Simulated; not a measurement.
# Zn_i (6-fold void) (−1) in a 72-atom cell of ZnO (P6_3mc), part 2 of 2

Wanted: the geometry of Zn_i (6-fold void) at charge −1 in ZnO (P6_3mc), and the states that it brings. We take a cell of 72 host atoms with 1 Zn put in.

Plane-wave PAW DFT, r2SCAN and PBEsol; relaxation and single points of a defect supercell at fixed charge in a uniform background.

So far: The structure; Geometry, r2SCAN.

## (2) Geometry, r2SCAN (continued)

Level of this step: plane-wave PAW DFT, r2SCAN; relaxation of all atoms of a defect supercell at fixed charge in a uniform background; PAW set soft_1.

Step by step:

```csv
step,energy less that of the first step (eV),largest force component (eV/Å)
1,0.0000,8.1612
2,-3.9086,3.2945
3,-5.4434,1.3438
4,-5.8170,0.5356
5,-5.9789,0.2352
6,-6.0936,0.1645
7,-6.1455,0.2849
8,-6.2551,0.1810
9,-6.2165,0.6853
10,-6.2728,0.1314
11,-6.2775,0.0792
12,-6.2763,0.0955
13,-6.2787,0.0099
```

Relaxation steps 9, 12 were tried and not accepted.

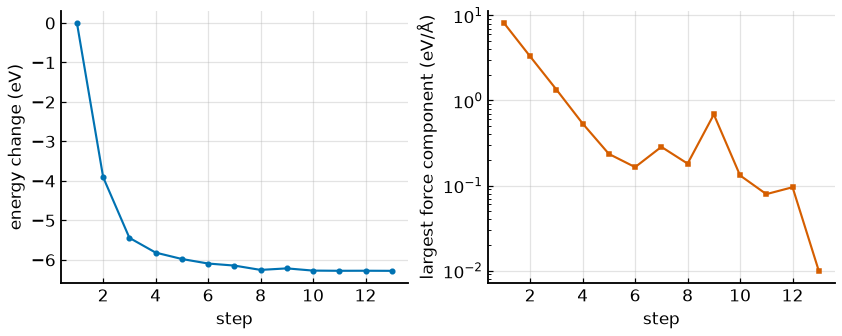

Energy and largest force along the relaxation.

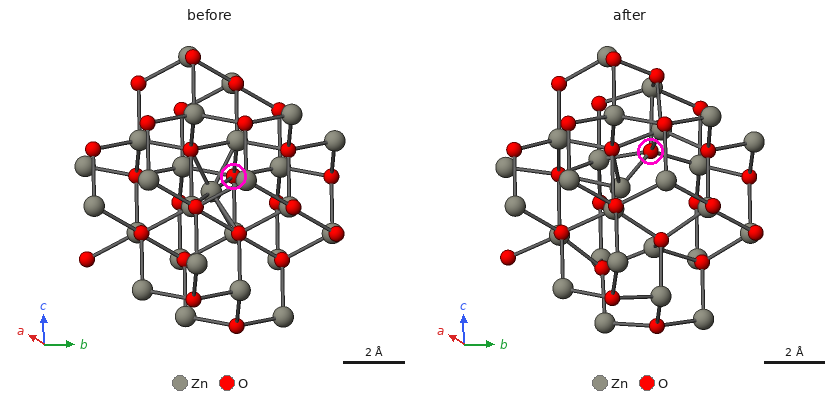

Before and after: the atoms that start within 5 Å of the centre. O43, which moves most, is ringed if it is among them.

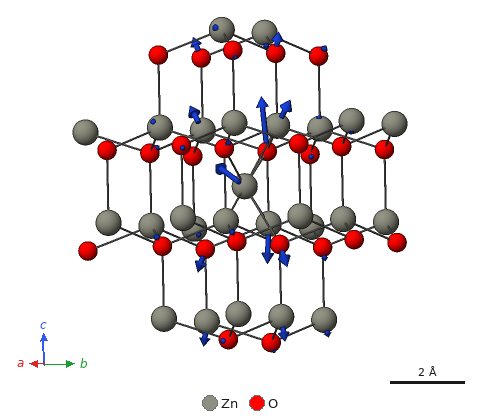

Displacements in the relaxation from the typed sites near the centre, exaggerated, the mean shift taken out; the longest in the cell stands for 0.86 Å.

The atoms that moved most (Å, from the sites as typed, ahead of the random displacement, the mean shift of all atoms taken out):

```
atom      dx      dy      dz  length
 O43   0.086  -0.045   0.859   0.864
Zn73  -0.431  -0.623   0.349   0.834
Zn41   0.045  -0.013  -0.541   0.543
Zn70   0.127   0.231   0.314   0.410
Zn38  -0.131  -0.213   0.316   0.403
 O68   0.093   0.132  -0.297   0.338
 O36  -0.056  -0.130  -0.288   0.321
 O72   0.090   0.080   0.257   0.284
```

The largest force component ends at 0.0099 eV/Å, within the tolerance of 0.02 eV/Å. The energy fell by 6.28 eV, counted from the randomly displaced start.

Neighbours of Zn73 at the end:

| atom | distance (Å) |
| --- | --- |
| O43 | 1.963 |
| O35 | 2.219 |
| O67 | 2.223 |
| Zn41 | 2.296 |
| Zn70 | 2.490 |
| Zn38 | 2.494 |
| Zn33 | 2.569 |
| Zn65 | 2.570 |

## (3) Levels and charges at this geometry

Defect states can disperse in a cell of this size, so the energy is taken again at a 2×2×2 shifted mesh, on the relaxed structure. This run also reports how far each state near the gap is spread, and the spin density at the nuclei.

The sampling is now a 2×2×2 shifted mesh.

Input file qm1_M1.point/input.yaml:

```yaml
crystal:
  checkpoint: "../qm1_M1.relax.run"
  host: checkpoint
total_charge: -1
basis:
  ecutwfc: 500
  xc_grid: 2
hamiltonian:
  xc: r2scan
  pseudopotentials: { kind: paw, paw: { folder: soft_1 } }
kpoints:
  mp_grid: { grid: [2, 2, 2], shift: [0.5, 0.5, 0.5] }
magnetization:
  spin_polarized: true
  initial_magnetization: 1
  spin_locking: { lock_magnetization: hard }
scf:
  occupations: { method: fermi_dirac, width: 0.01 }
  max_iter: 80
output:
  forces: true
  eigenvalues: true
  charged_corrections:
    epsilon: [5.3, 5.3, 5.34]
    static_epsilon: [10.07, 10.07, 10.93]
    defect_position: [0.719085, 0.771503, 0.345078]
  eigenstates: { localisation: true }
  populations: true
  efg: {}
  band_densities: [{ bands: [v1, v1] }, { bands: [c1, c1] }]
  write_density: true
  write_potential: true
  volumetric_format: npy
checkpoint:
  read: "../qm1_M1.relax.run"
  write: "../qm1_M1.point.run"
  compress: false
  write_wavefunctions: false
  write_every: 100000
```

The run is started by

```
$ dft run input.yaml --threads 4 --pin off --max-ram 15073MiB --backend cpu --events-out ev --progress --plain --runs-dir out
```

Numbers of over 12 decimals in the logs are rounded to 6 here.

The log of the run:

```text
[...]
crystal.checkpoint: the structure is that of <dir>, a `relax` run, at its step 13: its result, under r2scan at a charge of -1 e; 73 atoms read, 0 with a starting moment; crystal.structure_sha256 for this input is
[...]
Crystal: 73 atoms, lattice volume = 850.248 Å³
Basis set: ecut = 500 eV, 21561 PW (Γ), exchange–correlation on 144×144×160 points (8 copies of the dense FFT grid, shifted against one another)
Bands: 404, of which v1, the nominal top of the filled ones, is band 331 counted from 1 (330 counted from 0)
Symmetry: 1 space group operations
[...]
k-points: 4 of 8 (time reversal used)
[...]
Stability of the state it starts from, as read at its close in the collinear treatment: not read, because the mixer in use, unlike msr1, does not test its closes by its own steps (another_mixer); its run was given moments
Starting moments: Σ|m| = 1 μB on 73 of 73 sites; this step starts from the density that it was given
[...]
SCF iter  12: F=-143529.753466 eV  HF=-143529.753466 eV  |F-HF|=1.07e-8  |Δ(HF+E_count)|=   5.13e-8  Δρ=9.35e-7 (↑8.78e-7 ↓9.35e-7)  dr2=2.04e-8  dr2_τ=1.13e-10  dr2_m=4.71e-10  M=1.000 μB ∫|m|=1.055 μB  ethr=1.17e-11  ⟨swp⟩=8.6  Hψ=19308  notcnv=0
SCF 1 converged in 12 iterations: F = -143529.753466 eV  dr2 = 2.04e-8
[...]
this state was not tested for a lower state beside it, because the mixer in use, unlike msr1, does not test its closes by its own steps (another_mixer; see scf.mixing.algorithm and scf.lower_state_search)
SCF converged after 12 iterations
Magnetization: 1.0000 μB (331.0000 up, 330.0000 down)
Absolute magnetization: 1.0698 μB (∫|ρ↑−ρ↓|, with the PAW one-centre terms)
[...]
Per-site moments (μB) at R_I (Å): [(0.00179669, 0.807133), (0.00195459, 0.807843), (0.00697467, 0.808000), [... 70 left out ...]
Free energy (F): -143529.753466 eV
[...]
Internal energy: -143529.753466 eV  (E = F + TS)
E sigma→0 (E₀):  -143529.753466 eV
Fermi energy:    9.787478 (↑ 10.193126, ↓ 9.285828) eV
[...]
--- Forces (eV/Å), atoms counted from 1 ---
  atom   1  Zn     0.01409147    -0.01007635    -0.00415355
  atom   2  Zn     0.00084377    -0.02462352    -0.02552411
  [... 30 atoms left out ...]
  atom  33  Zn     0.04018144    -0.06132555    -0.01726737
  [... 1 atom left out ...]
  atom  35  O     -0.06119213     0.10727865    -0.11010114
  [... 5 atoms left out ...]
  atom  41  Zn    -0.05124231     0.04291644    -0.11989277
  [... 1 atom left out ...]
  atom  43  O      0.08945398    -0.01303016    -0.08599380
  [... 16 atoms left out ...]
  atom  60  O     -0.06223191     0.03710986     0.04792856
  [... 4 atoms left out ...]
  atom  65  Zn     0.06835825     0.00113018    -0.04966588
  [... 1 atom left out ...]
  atom  67  O     -0.12004657     0.03411859    -0.07442026
  atom  68  O     -0.01422197    -0.06718014     0.14878879
  [... 1 atom left out ...]
  atom  70  Zn    -0.00116190     0.01071857     0.05124273
  [... 2 atoms left out ...]
  atom  73  Zn     0.02859408    -0.03380816     0.09550360
  max |Σ_I F_I| component: 1.94e-2 eV/Å
--- PAW observables at the nuclei: V_zz in 10²¹ V/m², potentials from the cell's mean, atoms counted from 1 ---
  [... 64 lines on atoms farther from the defect left out ...]
  atom  33  Zn V_zz =    +4.618872   η = 0.0445   by run symmetry: allowed
            electrostatic potential = -3945.780423 V   contact ρ = 169867.823177 e/Å³   contact ρ_s (e/Å³): all electrons +0.098006, valence +0.100198
  [... 2 lines on atoms farther from the defect left out ...]
  atom  35  O  V_zz =    +1.669736   η = 0.9435   by run symmetry: allowed
[...]
atom  41  Zn V_zz =    +8.351537   η = 0.3219   by run symmetry: allowed
[...]
atom  43  O  V_zz =    -4.342673   η = 0.2510   by run symmetry: allowed
[...]
atom  60  O  V_zz =    -0.497027   η = 0.2553   by run symmetry: allowed
[...]
atom  65  Zn V_zz =    +4.482308   η = 0.0490   by run symmetry: allowed
[...]
atom  67  O  V_zz =    +1.636365   η = 0.9216   by run symmetry: allowed
[...]
atom  68  O  V_zz =    -3.255900   η = 0.5245   by run symmetry: allowed
[...]
atom  70  Zn V_zz =    -6.996470   η = 0.6170   by run symmetry: allowed
[...]
atom  73  Zn V_zz =    -8.091069   η = 0.5067   by run symmetry: allowed
[...]
F Makov-Payne    = n/a  (the rows are of the electrons' constant alone; dft place-levels tells what screens the charge)
[...]
--- Band table (eV; the first three rows and the last of 8) ---
[...]
[... further k-points left out ...]
--- Löwdin populations: 73 sites ---
  site symbol       q [e]    m [muB]
     0     Zn     10.5409     0.0163
     1     Zn     10.5372     0.0142
  [... 30 atoms left out ...]
    32     Zn     10.5885     0.0046
  [... 1 atom left out ...]
    34      O      7.3221     0.0170
  [... 5 atoms left out ...]
    40     Zn     10.7780     0.0285
  [... 1 atom left out ...]
    42      O      7.3335     0.0311
  [... 16 atoms left out ...]
    59      O      7.3265     0.0124
  [... 4 atoms left out ...]
    64     Zn     10.5888     0.0046
  [... 1 atom left out ...]
    66      O      7.3217     0.0172
    67      O      7.3217     0.0316
  [... 1 atom left out ...]
    69     Zn     10.5783     0.0143
  [... 2 atoms left out ...]
    72     Zn     11.1738     0.0795
  spilling = 0.009517 (of n_electrons = 661.000000)
--- Band densities, each state counted as filled ---
  window                                       electrons  max residual (eV)  cut levels
  bands: [v1, v1]                    1.000000 + 1.000000             2.8e-4           0
  bands: [c1, c1]                    1.000000 + 1.000000             2.0e-4           0
```

Wall time 8.9 min (4 threads of Arm Neoverse V2, shared host); peak memory 8.4 GiB.

Under r2SCAN at a 2×2×2 shifted mesh the largest force component on this structure is 0.15 eV/Å, so it isn't at rest in these settings.

States next to the filling edge at the first k-point, on the run's own zero (eigenstates.tsv). The participation number counts the atoms that a state is spread over, of 73; bands count from 0.

```csv
spin,band,energy (eV),occupation,participation,largest share on,share
down,324,6.752,1.00,52.1,O48,0.05
down,325,6.776,1.00,52.9,O52,0.04
down,326,6.804,1.00,49.3,O47,0.04
down,327,6.896,1.00,57.2,O15,0.04
down,328,7.000,1.00,51.4,O63,0.03
down,329,8.880,1.00,12.8,Zn73,0.20
down,330,9.952,0.00,64.5,Zn73,0.04
down,331,10.548,0.00,57.5,Zn41,0.03
down,332,10.783,0.00,59.4,Zn38,0.05
down,333,11.162,0.00,56.6,Zn70,0.04
down,334,11.473,0.00,57.0,Zn41,0.03
up,325,6.761,1.00,52.4,O52,0.04
up,326,6.787,1.00,49.3,O47,0.04
up,327,6.880,1.00,56.9,O15,0.04
up,328,6.986,1.00,51.1,O63,0.03
up,329,8.696,1.00,11.6,Zn73,0.21
up,330,9.887,1.00,66.1,Zn73,0.03
up,331,10.506,0.00,57.3,Zn41,0.03
up,332,10.744,0.00,59.1,Zn38,0.05
up,333,11.103,0.00,56.9,Zn70,0.04
up,334,11.431,0.00,56.5,Zn41,0.03
up,335,11.639,0.00,50.5,Zn73,0.05
```

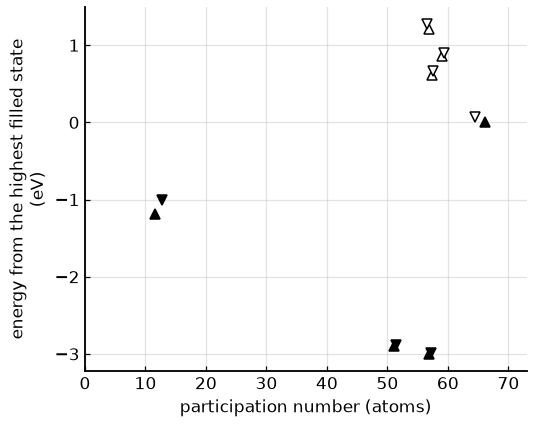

States next to the filling edge at the first k-point: energy against spread. Filled marks are occupied, open marks empty; triangles up and down are the spins.

Valence electrons by atom (Löwdin), nearest atoms first, with the excess over far atoms of the same element, which can also hold differences between inequivalent host sites (the log counts sites from 0):

| atom | distance from the centre (Å) | electrons | excess |
| --- | --- | --- | --- |
| Zn73 | 0.84 | 11.174 | 0.636 |
| O67 | 1.89 | 7.322 | -0.005 |
| Zn65 | 1.92 | 10.589 | 0.051 |
| Zn41 | 2.19 | 10.778 | 0.240 |
| O68 | 2.21 | 7.322 | -0.005 |
| Zn70 | 2.29 | 10.578 | 0.041 |
| O43 | 2.40 | 7.334 | 0.007 |
| O35 | 2.89 | 7.322 | -0.005 |

The atoms' spheres hold 0.46 of the 1 μB, none over 0.04 μB.

Isotropic hyperfine couplings from the contact spin densities (Fermi contact term with core polarisation, no dipolar part), the largest:

```
atom  isotope  distance from the centre (Å)  contact spin density (e/Å³)  A (MHz)
Zn73     67Zn                          0.84                         4.37    181.6
  O8      17O                          5.43                        0.604    -54.2
 O56      17O                          5.47                        0.528    -47.4
 O16      17O                          6.27                        0.527    -47.3
  O3      17O                          4.44                        0.520    -46.7
  O7      17O                          6.04                        0.504    -45.3
 O51      17O                          3.03                        0.487    -43.7
 O11      17O                          4.36                        0.477    -42.9
 Zn5     67Zn                          6.04                         1.00     41.6
Zn41     67Zn                          2.19                        0.987     41.0
```

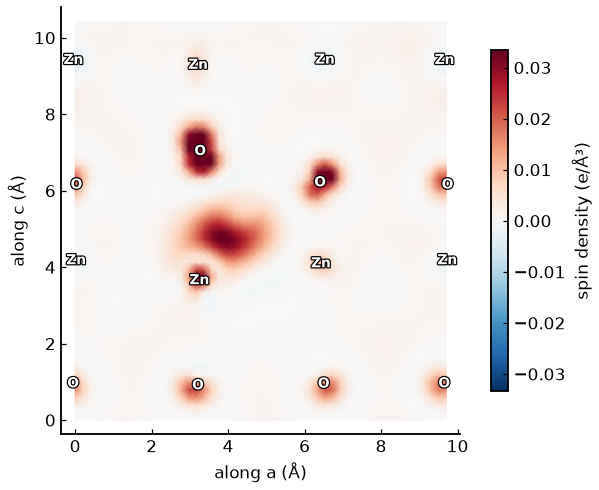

Spin density in the ac plane at fractional y = 0.772, through the centre, with atoms of Zn and O within 0.45 Å of it.

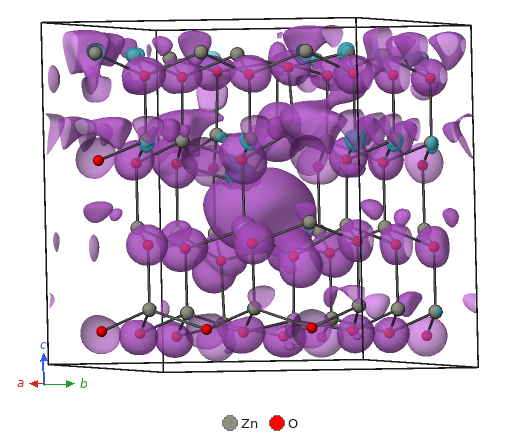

Surfaces of spin density = ±0.002 e/Å³, which hold about 50 % of the integral of its size. The two colours are the two signs.

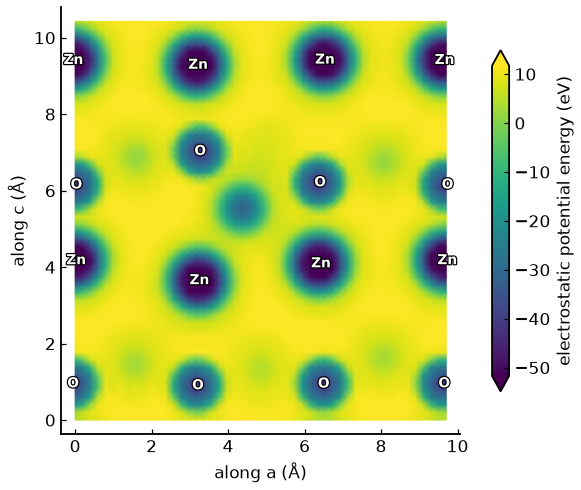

Electrostatic potential energy in the ac plane at fractional y = 0.772, through the centre, with atoms of Zn and O within 0.45 Å of it. With pseudopotentials it is smooth inside the atoms' cores, unlike the true potential.

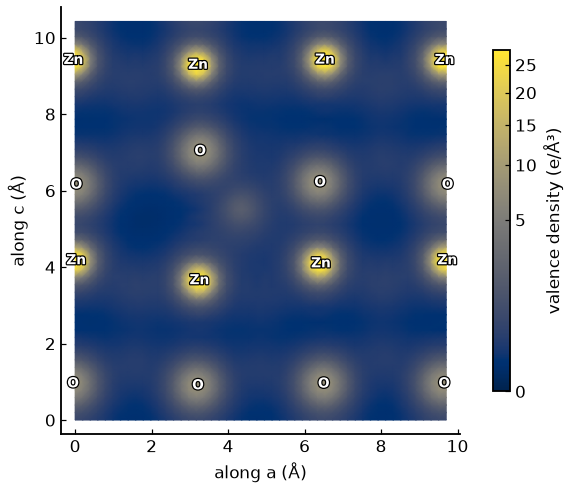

Valence density in the ac plane at fractional y = 0.772, through the centre, with atoms of Zn and O within 0.45 Å of it. It is the smooth field of the valence electrons, not physical close to the nuclei. The colour scale is stretched toward low values.

## (4) Single point, PBEsol

PBEsol on the same structure is run to see how far the result rests on the functional, though not on the errors that semilocal functionals share; the sampling changes too, to one point at (¼, ¼, ¼), so differences hold both changes.

The sampling is now one point at (¼, ¼, ¼).

Input file qm1_M1.pbesol/input.yaml:

```yaml
crystal:
  checkpoint: "../qm1_M1.relax.run"
  host: checkpoint
total_charge: -1
basis:
  ecutwfc: 420
  xc_grid: 2
hamiltonian:
  xc: pbesol
  pseudopotentials: { kind: paw, paw: { folder: soft_1 }, xc_functional: pbe }
kpoints:
  mp_grid: { grid: [1, 1, 1], shift: [0.25, 0.25, 0.25] }
magnetization:
  spin_polarized: true
  initial_magnetization: 1
  spin_locking: { lock_magnetization: hard }
scf:
  occupations: { method: fermi_dirac, width: 0.01 }
  max_iter: 80
output:
  forces: true
  eigenvalues: true
  charged_corrections:
    epsilon: [5.3, 5.3, 5.34]
    static_epsilon: [10.07, 10.07, 10.93]
    defect_position: [0.719085, 0.771503, 0.345078]
checkpoint:
  write: "../qm1_M1.pbesol.run"
  compress: false
  write_wavefunctions: false
  write_every: 100000
```

The log of the run:

```text
[...]
Crystal: 73 atoms, lattice volume = 850.248 Å³
Basis set: ecut = 420 eV, 16571 PW (Γ), exchange–correlation on 144×144×144 points (8 copies of the dense FFT grid, shifted against one another)
Bands: 404, of which v1, the nominal top of the filled ones, is band 331 counted from 1 (330 counted from 0)
Symmetry: 1 space group operations
[...]
k-points: 1
[...]
Starting moments: Σ|m| = 1 μB on 73 of 73 sites
[...]
SCF iter   1: F=—  HF=-141600.104212 eV  |F-HF|=—  |Δ(HF+E_count)|=         —  Δρ=5.28e-2 (↑5.05e-2 ↓5.28e-2)  dr2=5.40e1  dr2_m=1.66e-2  M=1.000 μB ∫|m|=1.001 μB  β_m=0.30  ethr=3.10e-3  ⟨swp⟩=6.0  Hψ=3624  notcnv=0  defer=20
[...]
--- Forces (eV/Å), atoms counted from 1 ---
  atom   1  Zn     0.00114833     0.00144097     0.00769899
  atom   2  Zn     0.01499804    -0.00657708    -0.00474404
  [... 30 atoms left out ...]
  atom  33  Zn     0.03402767    -0.03081193     0.03319435
  [... 1 atom left out ...]
  atom  35  O      0.00844131    -0.02274794    -0.04358871
  [... 5 atoms left out ...]
  atom  41  Zn    -0.06738950     0.03675938    -0.12898902
  [... 1 atom left out ...]
  atom  43  O     -0.06823002     0.03772440    -0.05778686
  [... 16 atoms left out ...]
  atom  60  O     -0.04160677     0.02519440     0.01651363
  [... 4 atoms left out ...]
  atom  65  Zn     0.04285606    -0.01635045     0.03212080
  [... 1 atom left out ...]
  atom  67  O      0.02093404     0.00331390    -0.04602620
  atom  68  O     -0.07306899    -0.10711574     0.12819397
  [... 1 atom left out ...]
  atom  70  Zn     0.03604598     0.00819826    -0.00465266
  [... 2 atoms left out ...]
  atom  73  Zn     0.11100299    -0.06331907    -0.02788189
  max |Σ_I F_I| component: 6.29e-5 eV/Å
[...]
--- Band table (eV) ---
[...]
[key lines of the parts left out:]
SCF converged after 14 iterations
Magnetization: 1.0000 μB (331.0000 up, 330.0000 down)
Free energy (F): -141584.981372 eV
Fermi energy:    9.681175 (↑ 9.939533, ↓ 9.274197) eV
```

Run time: 70 s. Hardware: 4 threads; peak memory 3.4 GiB.

Under PBEsol at one point at (¼, ¼, ¼) the largest force component on this structure is 0.13 eV/Å, so it isn't at rest in these settings. Filled and empty levels lie 0.05 eV apart, against 0.07 eV under r2SCAN at the same k-points.

The atoms' spheres hold 0.45 of the 1 μB, none over 0.03 μB.

From the caveats of place-levels on the r2SCAN run of this state at a 2×2×2 shifted mesh, each cut to its opening words:

- charge −1 (1 μB): it parts from the run at its places by a charge that spreads by about 4.1 Å along one vector (1.5 Å or more is wide), by its potential at epsilon [5.3, 5.3, [...]
- charge −1 (1 μB): a band-filling correction moves a carrier to the host's band edge, which changes its energy by -1.534 eV
- charge −1 (1 μB): its moments are held at its close (magnetization.spin_locking), by a field of 0.103 eV a Bohr magneton, and its energy and levels are of the state that this [...]
- charge −1 (1 μB): flagged: stability check not made

## (5) Outcome

| Property | Result |
| --- | --- |
| charge | −1 |
| total moment | 1.00 μB, locked in the input |
| energy gained in the first finished relaxation of this state as set up | 6.28 eV, from the start as set up |
| largest displacement from the places given at the start (r2SCAN) | 0.86 Å |
| neighbours of Zn73 (r2SCAN) | O 1.96, O 2.22, O 2.22, Zn 2.30, Zn 2.49, Zn 2.49 Å |
| states at the filling edge | highest filled above lowest empty |

**Reading.** At charge −1 the cell relaxes by 6.28 eV from its start (a figure that depends in part on that start) in its first finished relaxation; after the last one (r2SCAN) atoms stand up to 0.86 Å from the places given at the start. place-levels (r2SCAN) holds charge −1 at 1 μB, and puts (0/−1) at 2.20 eV (with band filling) above the valence top, with a gap of 1.23 eV. The energy fell by 6.279 eV from the randomly displaced start; against the sites as typed, O43 ends farthest off, by 0.86 Å, once the mean shift is taken out. Zn73 ends 0.84 Å from where it was put, so the defect's name tells the start alone. Under r2SCAN at a 2×2×2 shifted mesh the largest force component on this structure is 0.15 eV/Å, so it isn't at rest in these settings. Against a neutral run at the same places, place-levels reads the difference in charge as wide (4.06 Å where it is widest against the cell, wide from 1.46 Å); the carrier so read can be that of either run. Under r2SCAN at a 2×2×2 shifted mesh, the highest filled level lies above the lowest empty one, over k-points or spin channels, under a smearing of 0.01 eV. Under r2SCAN at a 2×2×2 shifted mesh, the place-levels run that reads this state adds a band-filling term of -1.53 eV, which it does where it finds carriers beyond a band edge of the host. Under r2SCAN the spin or a carrier reads as spread out; as far as it is, those hyperfine couplings shrink as the cell grows and aren't those of a centre alone. Limits: r2SCAN makes the gap too small and tends to spread out bound carriers; force components of up to 0.15 eV/Å remain in a run at the final settings.

[Logs are printed without paths, hosts, clocks, repeated set-up lines and the standing remarks that a program may print on its own settings, such as how far it seeks lower states.]

[Hosts, paths, dates, database ids (printed as entryN), source tags and the programs' standing remarks are cut or masked in the printed files.]

[A defect's name tells the site on which it was built; relaxed atoms can leave that site.]

[For some hosts the program warned that the k-mesh of the response run may be too coarse for force constants and the static dielectric constant; such warnings are not shown here.]
